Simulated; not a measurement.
## GdNbO4: single-point calculation (part 1 of 2)

- system: GdNbO4 (C2/c, 24 atoms in the cell)
- method: DFT, PBE, plane waves, PAW, Ueff = 4 eV on Gd f, spin-polarised

The structure derives from a Materials Project entry. Figures and captions count atoms from 1; the log counts them from 0 in places.

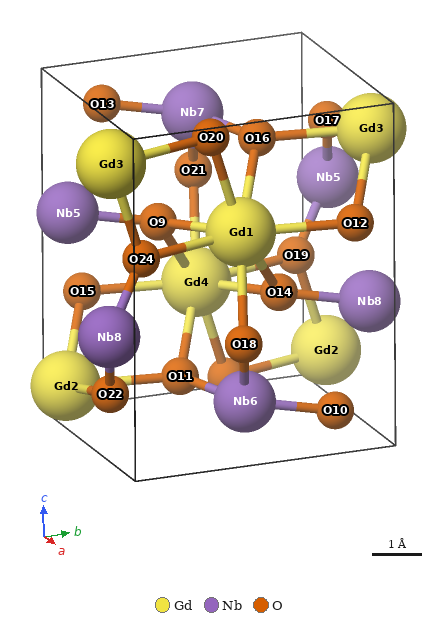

The input geometry (ball-and-stick view of the cell of the calculation, seen slightly off an axis; atoms are numbered from 1 in the order of the input). An atom can appear more than once, as a periodic image.

**Input file**
```yaml
crystal:
  lattice:
    - [-0.1594354705, -5.6304361437, -3.8390650395]
    - [-0.1594354705, 5.6304361437, -3.8390650395]
    - [7.2523956347, 0.0, -0.0276113899]
  atoms:
    - { symbol: Gd, position: [0.7526816864, 0.4973183136, 0.625], spin: 7.56 }
    - { symbol: Gd, position: [0.2526816864, 0.9973183136, 0.125], spin: 7.56 }
    - { symbol: Gd, position: [0.7473183136, 0.0026816864, 0.875], spin: 7.56 }
    - { symbol: Gd, position: [0.2473183136, 0.5026816864, 0.375], spin: 7.56 }
    - { symbol: Nb, position: [0.2351202195, 0.0148797805, 0.625] }
    - { symbol: Nb, position: [0.7351202195, 0.5148797805, 0.125] }
    - { symbol: Nb, position: [0.2648797805, 0.4851202195, 0.875] }
    - { symbol: Nb, position: [0.7648797805, 0.9851202195, 0.375] }
    - { symbol: O, position: [0.3791825944, 0.3112134702, 0.5976428043] }
    - { symbol: O, position: [0.8791825944, 0.8112134702, 0.0976428043] }
    - { symbol: O, position: [0.4387865298, 0.3708174056, 0.1523571957] }
    - { symbol: O, position: [0.9387865298, 0.8708174056, 0.6523571957] }
    - { symbol: O, position: [0.1208174056, 0.1887865298, 0.9023571957] }
    - { symbol: O, position: [0.6208174056, 0.6887865298, 0.4023571957] }
    - { symbol: O, position: [0.0612134702, 0.1291825944, 0.3476428043] }
    - { symbol: O, position: [0.5612134702, 0.6291825944, 0.8476428043] }
    - { symbol: O, position: [0.378715469, 0.9617200384, 0.8274174186] }
    - { symbol: O, position: [0.878715469, 0.4617200384, 0.3274174186] }
    - { symbol: O, position: [0.2882799616, 0.871284531, 0.4225825814] }
    - { symbol: O, position: [0.7882799616, 0.371284531, 0.9225825814] }
    - { symbol: O, position: [0.121284531, 0.5382799616, 0.6725825814] }
    - { symbol: O, position: [0.621284531, 0.0382799616, 0.1725825814] }
    - { symbol: O, position: [0.2117200384, 0.628715469, 0.0774174186] }
    - { symbol: O, position: [0.7117200384, 0.128715469, 0.5774174186] }
basis:
  ecutwfc: "200 eV"
  precision: f64
kpoints:
  mp_grid: { grid: [2, 2, 2] }
hamiltonian:
  xc: pbe
  hubbard: { sites: [{ species: Gd, l: f, u_eff: 4.0 }] }
scf:
  occupations: { method: gaussian, width: 0.02 }
  lower_state_search: "off"
  eigensolver: { kind: davidson }
output:
  forces: true
  eigenvalues: true
  stress: true
magnetization:
  spin_polarized: true
```

Command:
```bash
dft run input.yaml --threads 8 --pin off --max-ram 14336MiB --backend cpu --events-out ev --progress --plain --runs-dir out
```

**The program's output**
```
Warning: basis.ecutwfc = 200 eV is below the records' recommended 420 eV, and the density's cutoff is lower with it unless basis.ecutrho_ratio is high enough to keep the records' density cutoff: compare with a run at a higher cutoff
Gd: projections on atomic orbitals take those of the free atom [Kr 4d10] 4f7 5s2 5p6 5d1 6s2, of charge +0.00 (hamiltonian.pseudopotentials.projection_atoms); the dataset's partial waves leave at most 2.5e-4 of an orbital's norm unspanned inside its sphere
Nb: projections on atomic orbitals take those of the free atom [Ar 3d10] 4s2 4p6 4d4 5s1, of charge +0.00 (hamiltonian.pseudopotentials.projection_atoms); the dataset's partial waves leave at most 4.9e-6 of an orbital's norm unspanned inside its sphere
O: projections on atomic orbitals take those of the free atom [He] 2s2 2p4, of charge +0.00 (hamiltonian.pseudopotentials.projection_atoms); the dataset's partial waves leave at most 1.9e-8 of an orbital's norm unspanned inside its sphere
Engine: dft, x86_64-unknown-linux-gnu
Pseudopotentials: kind: paw
Pseudopotential: Gd, paw, valence charge 18, recommended cutoff 420 eV (normal), Gd.paw
Pseudopotential: Nb, paw, valence charge 13, recommended cutoff 420 eV (normal), Nb.paw
Pseudopotential: O, paw, valence charge 6, recommended cutoff 420 eV (normal), O.paw
Functional definition: PBE
  parameter kappa = 0.804
  parameter beta = 0.06672455060314922
  exchange = pbe_x(kappa = kappa, mu = beta*pi^2/3)
  correlation = pbe_c(beta = beta)
davidson cushion auto → off  (block headroom 25 ≥ Hubbard manifold empty extent 14; pin scf.eigensolver.cushion to override)
Crystal: 24 atoms, lattice volume = 313.579 Å³
Basis set: ecut = 200 eV, 2007 PW (Γ), exchange–correlation on 64×64×72 points (8 copies of the dense FFT grid, shifted against one another)
Bands: 151, of which v1, the nominal top of the filled ones, is band 110 counted from 1 (109 counted from 0)
Symmetry: 8 space group operations
Space group: C2/c (ITA 15), of the structure as read, at distance tolerance 6.8e-5 Å
Magnetic group: BNS 15.85 (UNI 92), of the structure as read, at distance tolerance 6.8e-5 Å
k-points: 6 of 8
Non-local potential: Gd, projectors of the file, l = 0: 3, l = 1: 2, l = 2: 2, l = 3: 3
Non-local potential: Nb, projectors of the file, l = 0: 3, l = 1: 2, l = 2: 2, l = 3: 1
Non-local potential: O, projectors of the file, l = 0: 2, l = 1: 2, l = 2: 1
PAW form: soft (Blöchl's): semilocal exchange-correlation on the pseudo side does not see the compensation charge
PAW one-centre angular grid: Gd, 590 points (default); XC on 64 Gauss nodes
PAW one-centre angular grid: Nb, 590 points (default); XC on 64 Gauss nodes
PAW one-centre angular grid: O, 110 points (default); XC on 64 Gauss nodes
Initial density: superposition of atomic densities (chi_scale 0.1, normalization cell, long waves kept (reshape's long-wave potential 0.01 eV rms))
Starting moments: Σ|m| = 30.24 μB on 4 of 24 sites
Initial wavefunctions: pseudopotential atomic-orbital guess
Functional: x = pbe(κ = 0.804, μ = 0.2195149727645171), c = pbe(β = 0.06672455060314922)
iter 1 solved again at ethr=2.68e-2 eV; its pass at ethr=1.00e-1 eV (dr2=5.90e1 eV) is discarded
SCF iter   1: F=—  HF=-64508.644915 eV  |F-HF|=—  |Δ(HF+E_count)|=         —  Δρ=1.67e-1 (↑1.57e-1 ↓1.67e-1)  dr2=5.90e1  dr2_m=5.77e1  M=28.000 μB ∫|m|=28.660 μB  β_m=1.00  ethr=2.68e-2  ⟨swp⟩=2.0  Hψ=8782  notcnv=0
preconditioner: auto → Resta (q_TF=auto, 2.572 Å⁻¹)  ε∞=5.2  [insulator: Δε(μ)=0.064 eV  Ē_g=14.582 eV  σ=0.020 eV  W_gap=0.98  n_scr=86 (ndim 8)  ℏωp=30.0 eV  f_vac=0.000  D(μ)=0.53/eV (n_scr^D=0)  ε∞_Penn≈5.2]
spin=Collinear: Resta preconditioning applied to the charge; magnetization (m = ρ↑ − ρ↓) channel mixes plain (no charge-response kernel on spin).
SCF iter   2: F=—  HF=-64483.320167 eV  |F-HF|=—  |Δ(HF+E_count)|=    2.53e1  Δρ=5.22e-2 (↑5.22e-2 ↓5.15e-2)  dr2=2.30e1  dr2_m=6.98e-1  M=28.000 μB ∫|m|=28.013 μB  β_m=1.00  ethr=2.68e-2  ⟨swp⟩=3.9  Hψ=3885  notcnv=0
SCF iter   3: F=—  HF=-64482.946323 eV  |F-HF|=—  |Δ(HF+E_count)|=   3.74e-1  Δρ=2.06e-2 (↑2.06e-2 ↓1.50e-2)  dr2=3.58e0  dr2_m=5.96e-2  M=28.000 μB ∫|m|=28.010 μB  β_m=1.00  ethr=1.04e-2  ⟨swp⟩=5.8  Hψ=5224  notcnv=0
SCF iter   4: F=—  HF=-64488.114852 eV  |F-HF|=—  |Δ(HF+E_count)|=    5.17e0  Δρ=1.64e-2 (↑1.29e-2 ↓1.64e-2)  dr2=1.25e0  dr2_m=4.12e-1  M=28.000 μB ∫|m|=28.074 μB  β_m=1.00  ethr=1.63e-3  ⟨swp⟩=5.8  Hψ=4270  notcnv=0  defer=3
SCF iter   5: F=—  HF=-64489.467072 eV  |F-HF|=—  |Δ(HF+E_count)|=    1.35e0  Δρ=5.24e-3 (↑5.24e-3 ↓4.90e-3)  dr2=2.43e-1  dr2_m=1.13e-3  M=28.000 μB ∫|m|=28.036 μB  β_m=1.00  ethr=5.67e-4  ⟨swp⟩=5.2  Hψ=4707  notcnv=0
SCF iter   6: F=—  HF=-64490.951810 eV  |F-HF|=—  |Δ(HF+E_count)|=    1.48e0  Δρ=2.52e-3 (↑1.76e-3 ↓2.52e-3)  dr2=3.70e-2  dr2_m=2.96e-3  M=28.000 μB ∫|m|=28.023 μB  β_m=0.30  ethr=1.10e-4  ⟨swp⟩=5.3  Hψ=5160  notcnv=0
Mixer restart at iter 6: flushing history
spin-set hold released at iteration 6 (site moments contracting): the magnetisation degrees of freedom join the quasi-Newton model from the next iteration; the mixer history was flushed
SCF iter   7: F=—  HF=-64491.653361 eV  |F-HF|=—  |Δ(HF+E_count)|=   7.02e-1  Δρ=1.29e-3 (↑1.29e-3 ↓1.14e-3)  dr2=1.21e-2  dr2_m=3.18e-4  M=28.000 μB ∫|m|=28.028 μB  β_m=0.65  ethr=1.68e-5  ⟨swp⟩=3.7  Hψ=3685  notcnv=0  defer=1
SCF iter   8: F=—  HF=-64492.391615 eV  |F-HF|=—  |Δ(HF+E_count)|=   7.38e-1  Δρ=5.46e-3 (↑1.61e-3 ↓5.46e-3)  dr2=1.39e-1  dr2_m=1.52e-2  M=28.000 μB ∫|m|=28.012 μB  β_m=0.51  ethr=5.52e-6  ⟨swp⟩=5.0  Hψ=5613  notcnv=0
iter 9 solved again at ethr=3.33e-7 eV; its pass at ethr=5.52e-6 eV (dr2=7.34e-4 eV) is discarded
SCF iter   9: F=—  HF=-64492.362080 eV  |F-HF|=—  |Δ(HF+E_count)|=   2.95e-2  Δρ=3.71e-4 (↑3.50e-4 ↓3.71e-4)  dr2=7.32e-4  dr2_m=2.46e-4  M=28.000 μB ∫|m|=28.022 μB  β_m=0.75  ethr=3.33e-7  ⟨swp⟩=2.0  Hψ=8351  notcnv=0
SCF iter  10: F=—  HF=-64492.362796 eV  |F-HF|=—  |Δ(HF+E_count)|=   7.16e-4  Δρ=1.88e-4 (↑1.75e-4 ↓1.88e-4)  dr2=2.43e-4  dr2_m=4.41e-5  M=28.000 μB ∫|m|=28.021 μB  β_m=0.88  ethr=3.33e-7  ⟨swp⟩=3.0  Hψ=3639  notcnv=0
SCF iter  11: F=—  HF=-64492.363146 eV  |F-HF|=—  |Δ(HF+E_count)|=   3.49e-4  Δρ=1.01e-4 (↑7.40e-5 ↓1.01e-4)  dr2=1.29e-4  dr2_m=3.13e-6  M=28.000 μB ∫|m|=28.020 μB  β_m=0.79  ethr=1.11e-7  ⟨swp⟩=3.0  Hψ=3769  notcnv=0
SCF iter  12: F=—  HF=-64492.363159 eV  |F-HF|=—  |Δ(HF+E_count)|=   1.36e-5  Δρ=2.94e-5 (↑2.73e-5 ↓2.94e-5)  dr2=1.56e-5  dr2_m=6.34e-8  M=28.000 μB ∫|m|=28.020 μB  β_m=0.90  ethr=5.85e-8  ⟨swp⟩=3.0  Hψ=3450  notcnv=0
SCF iter  13: F=—  HF=-64492.363174 eV  |F-HF|=—  |Δ(HF+E_count)|=   1.47e-5  Δρ=2.56e-5 (↑9.75e-6 ↓2.56e-5)  dr2=2.96e-6  dr2_m=3.67e-7  M=28.000 μB ∫|m|=28.020 μB  β_m=0.91  ethr=7.10e-9  ⟨swp⟩=3.0  Hψ=3689  notcnv=0
SCF iter  14: F=—  HF=-64492.363174 eV  |F-HF|=—  |Δ(HF+E_count)|=   3.80e-8  Δρ=1.41e-5 (↑7.09e-6 ↓1.41e-5)  dr2=1.24e-6  dr2_m=8.08e-8  M=28.000 μB ∫|m|=28.020 μB  β_m=0.83  ethr=1.35e-9  ⟨swp⟩=3.0  Hψ=3700  notcnv=0
SCF iter  15: F=-64492.363174 eV  HF=-64492.363174 eV  |F-HF|=5.73e-9  |Δ(HF+E_count)|=   2.13e-7  Δρ=1.34e-6 (↑6.24e-7 ↓1.34e-6)  dr2=1.18e-8  dr2_m=8.67e-10  M=28.000 μB ∫|m|=28.020 μB  ethr=5.65e-10  ⟨swp⟩=3.0  Hψ=3409  notcnv=0
the search or the solves at the SCF's close seem to have found levels that the self-consistency loop had missed (the run counts 1). By its estimate they hold under 1e-12 electrons; where the run keeps them, the occupations were computed again with them
SCF 1 converged in 15 iterations: F = -64492.363174 eV  dr2 = 1.18e-8
  Residual-converged pass: ⟨swp⟩=3.0  Hψ=3033  notcnv=0  max |occ|·‖R‖ = 6.5e-6 eV (tolerance 6.7e-6 eV)  dr2=1.08e-8  dr2_m=8.45e-10  dr2_onsite=1.00e-9  max |Δocc| = 2.5e-119
  greatest PAW one-centre occupation: 1.047 electrons in one spin orbital (limit 2), on the Nb atom at site 7 (counted from 0), in its partial waves of l = 1
```

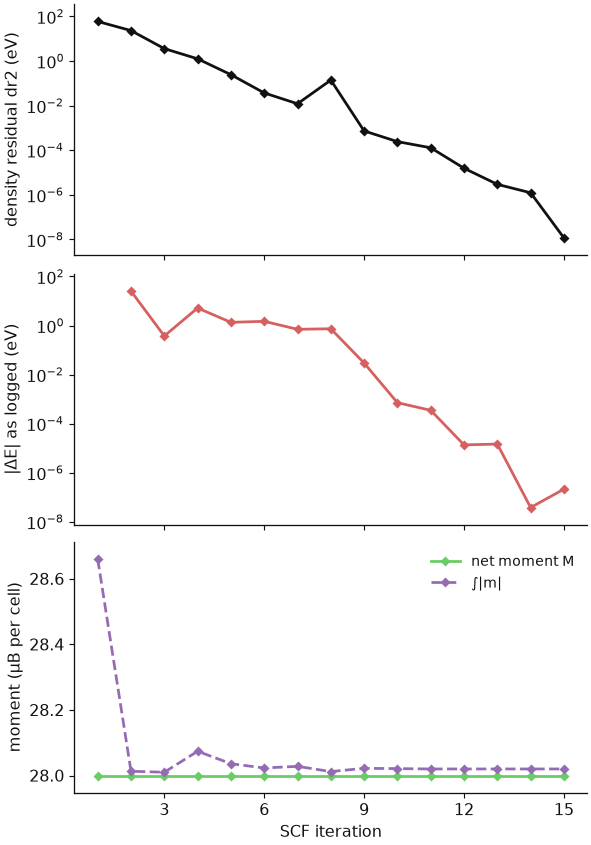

Convergence of the self-consistent field: density residual dr2, size of the energy change and magnetic moment against the SCF iteration. The residual comes down, with one marked jump up, by a factor of about 10, at step 8. The net moment stays at 28.0 μB per cell.

```
SCF converged after 15 iterations
Magnetization: 28.0000 μB (124.0000 up, 96.0000 down)
Absolute magnetization: 28.0216 μB (∫|ρ↑−ρ↓|, with the PAW one-centre terms)
Spin contamination: 0.0274 ħ² per cell (⟨S²⟩ above its minimum at these occupations)
Per-site moments (μB) at R_I (Å): [(6.814723910301106, 0.9816566032426943), (6.814723910301106, 0.9816566032426945), (6.814723910301106, 0.9816566032426943), (6.8147239103011055, 0.9816566032426943), (-0.00046639449169977906, 0.7678086756122573), (-0.0004663944917002795, 0.7678086756122575), (-0.000466394491700198, 0.7678086756122573), (-0.000466394491699919, 0.7678086756122575), (0.015344373409479688, 0.7894991531862195), (0.015344373409480055, 0.7894991531862194), (0.015344373409480588, 0.7894991531862194), (0.015344373409480418, 0.7894991531862194), (0.015344373409479844, 0.7894991531862194), (0.015344373409479447, 0.7894991531862189), (0.015344373409480505, 0.7894991531862198), (0.015344373409480276, 0.7894991531862194), (0.013534710834539727, 0.7678086756122576), (0.013534710834540166, 0.7678086756122575), (0.013534710834540638, 0.7678086756122573), (0.013534710834539724, 0.7678086756122575), (0.013534710834538333, 0.7678086756122573), (0.013534710834539072, 0.7678086756122575), (0.013534710834539814, 0.7678086756122575), (0.013534710834539809, 0.7678086756122575)]
Free energy (F): -64492.363174 eV
Harris-Foulkes:  -64492.363174 eV  (|F-HF|=5.73e-9)
Internal energy: -64492.363174 eV  (E = F + TS)
E sigma→0 (E₀):  -64492.363174 eV
Fermi energy:    10.321825 eV
--- Per-component energies (eV) ---
  E_band       = -801.284761
  E_kinetic    = 6264.713377
  E_local      = -16391.539561  (includes V_loc(G=0)·N_el)
  E_nonlocal   = 2323.285289
  E_hartree    = 6133.442195
  E_xc         = -2904.504845
  E_vxc        = -3483.435343  (∫ρ·V_xc dr)
  E_hubbard    = 1.631583  (on-site DFT+U / exact-exchange correction)
  E_vhub       = -53.444786  (the Hubbard potential's part of the band-sum identity)
  E_paw        = -40680.493972  (= ΣΔE_a)
  E_vpaw       = -1728.052079  (= ΣTr[D̂ρ^β])
  E_aug_tail   = 0.298873  (compensation charges beyond the density's cutoff)
  E_ewald      = -19239.196112
  E_smearing   = -0.000000  (= −TS)
  E_closure    = -0.000000  (closes the sum)
  Σ components = -64492.363174   (vs F -64492.363174, Δ=0.00e0)
```

The run behind this (24 atoms in its input) took 4 s on 8 threads of Intel Xeon 6975P-C (Granite Rapids), with a peak memory of 1.1 GiB. The host was shared with other jobs. The program was a development build.
